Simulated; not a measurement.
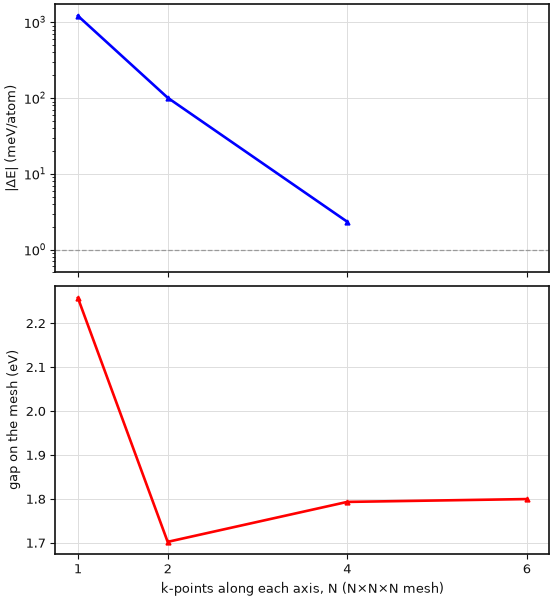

Scan of the k-point mesh.
The run: Sr2SeS (P1, 4 atoms in the cell), by DFT PBEsol, scalar-relativistic, plane waves, PAW; cutoff 420 eV, Gaussian smearing of 0.02 eV.
ΔE is the free energy less its value at the densest setting, 6×6×6.
Dashed lines or grey bands mark the tolerance: 1 meV/atom.
The atoms sit off their equilibrium sites.

Q: What is enough for the free energy to 1 meV/atom?

A: The free energy at the last setting but one, 4×4×4, is still more than 1 meV/atom from the densest setting's value, so the scan doesn't show it converged. It is off by 1200 meV/atom at 1×1×1, 100 meV/atom at 2×2×2 and 2.3 meV/atom at 4×4×4 (always above it). The system has a gap at this level.

Q: How does the gap on the mesh behave (tolerance 0.02 eV)?

A: The gap on the mesh is within 0.02 eV of the densest setting's value from 4×4×4 on. It is 2.26 eV at 1×1×1, 1.70 eV at 2×2×2 and 1.80 eV at 6×6×6.

Run times: 4 timed runs behind this (PBEsol single point; inputs of 4 atoms) took 0.57 to 13 s of wall time each, on 2 threads (processor not recorded). The program was a development build.
